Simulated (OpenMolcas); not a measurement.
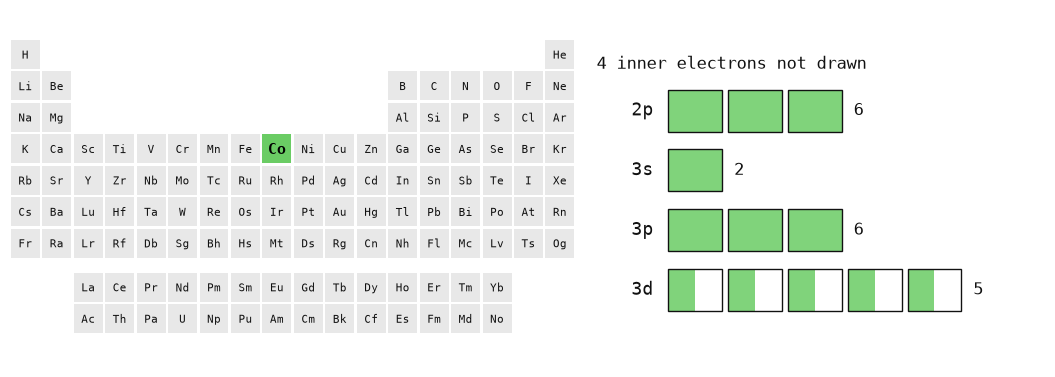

Left, the place of cobalt in the periodic table; right, the outer shells of the leading configuration of the lowest level: a box for each of the 2l + 1 orbitals, shaded by the share of the shell that is filled, with the electron count at the right.

Co⁴⁺: multiconfigurational calculation (part 1 of 2)

Co⁴⁺, among 6 point charges of −2.2 e at 1.88 Å, trigonal antiprism (D3d), axial distortion 0.93, whose field is part of the energies. Computed at this level: state-averaged CASSCF, active space 5 electrons in the shell 3d, basis ANO-RCC-VDZP, DKH2 scalar Hamiltonian, spin-orbit coupling by RASSI with atomic mean-field integrals (OpenMolcas).

Input:
```
&GATEWAY
Coord
1

Co 0.0 0.0 0.0
Basis=ANO-RCC-VDZP
Group=XYZ
NoMove
AngMom=0.0 0.0 0.0
AMFI
XField
3 Angstrom 0
0.000000 1.459052 1.185566 -2.200000
1.263576 -0.729526 1.185566 -2.200000
1.263576 0.729526 -1.185566 -2.200000
&SEWARD
&RASSCF
FileOrb=start.orb
Symmetry=1
Spin=6
nActEl=5 0 0
Inactive=3 6
Ras2=5 0
CIRoot=1 1 1
SDav=1
CIMx=300
Iter=120 100
PrWF=0.3
OrbListing=Nothing
MaxOrb=0
>>> COPY $Project.JobIph JOB001
&RASSCF
FileOrb=start.orb
Symmetry=1
Spin=4
nActEl=5 0 0
Inactive=3 6
Ras2=5 0
CIRoot=24 24 1
SDav=24
CIMx=300
Iter=120 100
PrWF=0.3
OrbListing=Nothing
MaxOrb=0
>>> COPY $Project.JobIph JOB002
&RASSCF
FileOrb=start.orb
Symmetry=1
Spin=2
nActEl=5 0 0
Inactive=3 6
Ras2=5 0
CIRoot=75 75 1
SDav=75
CIMx=300
Iter=120 100
PrWF=0.3
OrbListing=Nothing
MaxOrb=0
>>> COPY $Project.JobIph JOB003
&RASSI
NrOfJobIphs=3 1 24 75
1
1 2 3 4 5 6 7 8 9 10 11 12 13 14 15 16 17 18 19 20 21 22 23 24
1 2 3 4 5 6 7 8 9 10 11 12 13 14 15 16 17 18 19 20 21 22 23 24 25 26 27
28 29 30 31 32 33 34 35 36 37 38 39 40 41 42 43 44 45 46 47 48 49 50 51
52 53 54 55 56 57 58 59 60 61 62 63 64 65 66 67 68 69 70 71 72 73 74 75
IphNames
JOB001
JOB002
JOB003
EJob
SpinOrbit
DIPRint=1.0
SOCoupling=1000.0
Subsets=2
Property=9
'ANGMOM' 1 'ANGMOM' 2 'ANGMOM' 3 'MLTPL  1' 1 'MLTPL  1' 2 'MLTPL  1' 3
'AMFI' 1 'AMFI' 2 'AMFI' 3
SOProperty=3
'ANGMOM' 1 'ANGMOM' 2 'ANGMOM' 3
```

The file start.orb holds starting orbitals from an earlier step. A driver script formed the levels outside the program, from RASSI's spin-orbit matrix and the active-space energies, averaged over the components of each term or state.

Hardware: 1 CPU thread, shared host.

Run as:
```bash
OMP_NUM_THREADS=1 MOLCAS_MEM=1689 MOLCAS_PROJECT=a pymolcas a.inp > a.log  # once for each step of the input, in one work folder
```

Log (extracts):
```
--- SEWARD ---
Basis set label: CO.ANO-RCC...5S4P2D1F.

      Electronic valence basis set:
      ------------------
      Associated Effective Charge  27.000000 au
      Associated Actual Charge     27.000000 au
      Nuclear Model: Point charge

      Shell  nPrim  nBasis  Cartesian Spherical Contaminant
         s      21       5        X
         p      15       4        X
         d      10       2                 X
         f       6       1                 X
                  Relativistic Douglas-Kroll-Hess integrals:
                    - DKH order of Hamiltonian: 2
                    - DKH order of Properties : 0
                  Atomic mean-field integrals
--- RASSCF ---
Wave function specifications:
      -----------------------------

      Number of closed shell electrons          18
      Number of electrons in active shells       5
      Max number of holes in RAS1 space          0
      Max nr of electrons in RAS3 space          0
      Number of inactive orbitals                9
      Number of active orbitals                  5
      Number of secondary orbitals              20
      Spin quantum number                      2.5
      State symmetry                             1
Orbital specifications:
      -----------------------

      Symmetry species                           1   2
                                                ag  au
      Frozen orbitals                            0   0
      Inactive orbitals                          3   6
      Active orbitals                            5   0
      RAS1 orbitals                              0   0
      RAS2 orbitals                              5   0
      RAS3 orbitals                              0   0
      Secondary orbitals                         7  13
      Deleted orbitals                           0   0
      Number of basis functions                 15  19
      Number of CSFs                             1
      Number of root(s) required                 1
      Iter CI   SX   CI       RASSCF       Energy    max ROT     max BLB   max BLB  Level Ln srch  Step   QN
          iter iter root      energy       change     param      element    value   shift minimum  type update
 Nr of preliminary CI iterations:   1
      Total energies have been shifted. Add                -1000.00 au
        1   1    7    1  -402.14055853    0.00E+00  -2.24E-01*   6  12 2 -7.31E-01*  0.03   0.00    SX    NO
        2   1    7    1  -402.87131823   -7.31E-01* -2.56E-02    4  10 2  3.20E-01*  0.52   0.00    SX    NO
        3   1    6    1  -402.89868890   -2.74E-02* -1.32E-02    5  12 1  3.03E-02*  0.42   0.00    SX    NO
        4   1    6    1  -402.90030024   -1.61E-03*  2.20E-03    4  10 2  2.00E-02*  0.45   0.00    SX    NO
        5   1    6    1  -402.90042572   -1.25E-04* -7.80E-04    6  12 2 -3.04E-03*  0.44   0.80    QN   YES
        6   1    5    1  -402.90043642   -1.07E-05* -7.60E-05    4  10 2  2.67E-04*  0.44   1.04    QN   YES
        7   1    3    1  -402.90043652   -9.43E-08* -8.15E-06    4  10 2  5.77E-05   0.44   1.13    QN   YES
        8   1    3    1  -402.90043652   -1.80E-09   3.11E-07    4   7 2 -2.07E-06   0.44   1.02    QN   YES
      Convergence after  8 iterations
        9   1    3    1  -402.90043652   -1.82E-12   3.11E-07    6  12 2 -2.45E-07   0.44   1.02    QN   YES
      Natural orbitals and occupation numbers for root  1
      sym 1:   1.000000   1.000000   1.000000   1.000000   1.000000
::    RASSCF root number  1 Total energy:  -1402.90043652
--- RASSCF ---
Wave function specifications:
      -----------------------------

      Number of closed shell electrons          18
      Number of electrons in active shells       5
      Max number of holes in RAS1 space          0
      Max nr of electrons in RAS3 space          0
      Number of inactive orbitals                9
      Number of active orbitals                  5
      Number of secondary orbitals              20
      Spin quantum number                      1.5
      State symmetry                             1
Orbital specifications:
      -----------------------

      Symmetry species                           1   2
                                                ag  au
      Frozen orbitals                            0   0
      Inactive orbitals                          3   6
      Active orbitals                            5   0
      RAS1 orbitals                              0   0
      RAS2 orbitals                              5   0
      RAS3 orbitals                              0   0
      Secondary orbitals                         7  13
      Deleted orbitals                           0   0
      Number of basis functions                 15  19
      Number of CSFs                            24
      Number of root(s) required                24
      Iter CI   SX   CI       RASSCF       Energy    max ROT     max BLB   max BLB  Level Ln srch  Step   QN
          iter iter root      energy       change     param      element    value   shift minimum  type update
 Nr of preliminary CI iterations:   1
      Total energies have been shifted. Add                -1000.00 au
        1   1    6    0  -402.65500836    0.00E+00   1.17E-02    6  13 1 -2.53E-02*  0.44   0.00    SX    NO
        2   1    6    0  -402.65630390   -1.30E-03*  1.37E-03    6  12 2 -1.70E-02*  0.42   0.00    SX    NO
        3   1    6    0  -402.65638687   -8.30E-05*  8.50E-04    6  13 1 -1.84E-03*  0.42   0.00    SX    NO
        4   1    5    0  -402.65639309   -6.22E-06* -1.43E-04    6  12 2 -1.21E-03*  0.42   0.00    SX    NO
        5   1    5    0  -402.65639360   -5.04E-07* -5.26E-05    4  10 2  2.11E-04*  0.42   0.79    QN   YES
        6   1    4    0  -402.65639364   -4.71E-08*  5.41E-06    6  12 2 -1.55E-05   0.42   1.04    QN   YES
        7   1    3    0  -402.65639364   -4.02E-10  -6.95E-07    6  12 2 -3.86E-06   0.42   1.15    QN   YES
      Convergence after  7 iterations
        8   1    3    0  -402.65639364   -1.07E-11  -6.95E-07    6   9 1  7.10E-08   0.42   1.15    QN   YES
      Natural orbitals and occupation numbers for root  1
      sym 1:   1.314744   0.685256   1.000000   0.685255   1.314745
      Natural orbitals and occupation numbers for root  2
      sym 1:   1.030709   0.548911   1.188473   0.811527   1.420380
      Natural orbitals and occupation numbers for root  3
      sym 1:   1.202100   0.800400   1.422249   0.560685   1.014566
::    RASSCF root number  1 Total energy:  -1402.71403625
::    RASSCF root number  2 Total energy:  -1402.71281109
::    RASSCF root number  3 Total energy:  -1402.71281109
::    RASSCF root number  4 Total energy:  -1402.71047848
::    RASSCF root number  5 Total energy:  -1402.70870533
::    RASSCF root number  6 Total energy:  -1402.70870533
::    RASSCF root number  7 Total energy:  -1402.70812551
::    RASSCF root number  8 Total energy:  -1402.70812551
::    RASSCF root number  9 Total energy:  -1402.70723303
::    RASSCF root number 10 Total energy:  -1402.67643134
::    RASSCF root number 11 Total energy:  -1402.67643134
::    RASSCF root number 12 Total energy:  -1402.67435342
::    RASSCF root number 13 Total energy:  -1402.66361834
::    RASSCF root number 14 Total energy:  -1402.66222908
::    RASSCF root number 15 Total energy:  -1402.66222908
::    RASSCF root number 16 Total energy:  -1402.65878434
::    RASSCF root number 17 Total energy:  -1402.65878434
::    RASSCF root number 18 Total energy:  -1402.57788149
::    RASSCF root number 19 Total energy:  -1402.57788149
::    RASSCF root number 20 Total energy:  -1402.57748368
::    RASSCF root number 21 Total energy:  -1402.57437295
::    RASSCF root number 22 Total energy:  -1402.57407218
::    RASSCF root number 23 Total energy:  -1402.57407218
::    RASSCF root number 24 Total energy:  -1402.57379061
--- RASSCF ---
Wave function specifications:
      -----------------------------

      Number of closed shell electrons          18
      Number of electrons in active shells       5
      Max number of holes in RAS1 space          0
      Max nr of electrons in RAS3 space          0
      Number of inactive orbitals                9
      Number of active orbitals                  5
      Number of secondary orbitals              20
      Spin quantum number                      0.5
      State symmetry                             1
Orbital specifications:
      -----------------------

      Symmetry species                           1   2
                                                ag  au
      Frozen orbitals                            0   0
      Inactive orbitals                          3   6
      Active orbitals                            5   0
      RAS1 orbitals                              0   0
      RAS2 orbitals                              5   0
      RAS3 orbitals                              0   0
      Secondary orbitals                         7  13
      Deleted orbitals                           0   0
      Number of basis functions                 15  19
      Number of CSFs                            75
      Number of root(s) required                75
      Iter CI   SX   CI       RASSCF       Energy    max ROT     max BLB   max BLB  Level Ln srch  Step   QN
          iter iter root      energy       change     param      element    value   shift minimum  type update
 Nr of preliminary CI iterations:   1
      Total energies have been shifted. Add                -1000.00 au
        1   1    6    0  -402.51080556    0.00E+00   6.66E-03    7  14 1 -1.53E-02*  0.42   0.00    SX    NO
        2   1    6    0  -402.51127962   -4.74E-04*  8.43E-04    6  12 2 -1.05E-02*  0.41   0.00    SX    NO
        3   1    5    0  -402.51131122   -3.16E-05* -4.99E-04    7  14 1 -1.11E-03*  0.41   0.00    SX    NO
        4   1    5    0  -402.51131369   -2.47E-06*  9.39E-05    6  12 2 -7.79E-04*  0.41   0.00    SX    NO
        5   1    4    0  -402.51131390   -2.10E-07*  3.19E-05    4  10 2  1.45E-04*  0.41   0.79    QN   YES
        6   1    4    0  -402.51131393   -2.07E-08*  2.88E-06    6  12 2 -1.01E-05   0.41   1.03    QN   YES
        7   1    3    0  -402.51131393   -1.62E-10  -7.86E-07    6  12 2 -2.61E-06   0.41   1.17    QN   YES
      Convergence after  7 iterations
        8   1    3    0  -402.51131393   -3.18E-12  -7.86E-07    6   9 1  8.01E-08   0.41   1.17    QN   YES
      Natural orbitals and occupation numbers for root  1
      sym 1:   0.521416   1.469427   0.558470   1.436129   1.014559
      Natural orbitals and occupation numbers for root  2
      sym 1:   0.551242   1.435318   0.528114   1.015242   1.470084
      Natural orbitals and occupation numbers for root  3
      sym 1:   0.568831   1.425776   0.568830   1.010788   1.425775
::    RASSCF root number  1 Total energy:  -1402.63242628
::    RASSCF root number  2 Total energy:  -1402.63242628
::    RASSCF root number  3 Total energy:  -1402.63224957
::    RASSCF root number  4 Total energy:  -1402.63049666
::    RASSCF root number  5 Total energy:  -1402.62915520
::    RASSCF root number  6 Total energy:  -1402.62915520
::    RASSCF root number  7 Total energy:  -1402.62884781
::    RASSCF root number  8 Total energy:  -1402.62878866
::    RASSCF root number  9 Total energy:  -1402.62803188
::    RASSCF root number 10 Total energy:  -1402.62803188
::    RASSCF root number 11 Total energy:  -1402.62726547
::    RASSCF root number 12 Total energy:  -1402.62726547
::    RASSCF root number 13 Total energy:  -1402.62592840
::    RASSCF root number 14 Total energy:  -1402.59997387
::    RASSCF root number 15 Total energy:  -1402.59997387
::    RASSCF root number 16 Total energy:  -1402.59945557
::    RASSCF root number 17 Total energy:  -1402.59235985
::    RASSCF root number 18 Total energy:  -1402.59235985
::    RASSCF root number 19 Total energy:  -1402.58474640
::    RASSCF root number 20 Total energy:  -1402.58435995
::    RASSCF root number 21 Total energy:  -1402.58435995
::    RASSCF root number 22 Total energy:  -1402.58178422
::    RASSCF root number 23 Total energy:  -1402.57759818
::    RASSCF root number 24 Total energy:  -1402.57759818
::    RASSCF root number 25 Total energy:  -1402.57729714
::    RASSCF root number 26 Total energy:  -1402.56861043
::    RASSCF root number 27 Total energy:  -1402.56861043
::    RASSCF root number 28 Total energy:  -1402.56786154
::    RASSCF root number 29 Total energy:  -1402.56486644
::    RASSCF root number 30 Total energy:  -1402.56486644
```

(Continued in part 2.) Outcome of the run: converged.

Timing: the OpenMolcas run behind this took 30 s (wall time) on one thread (processor not recorded).
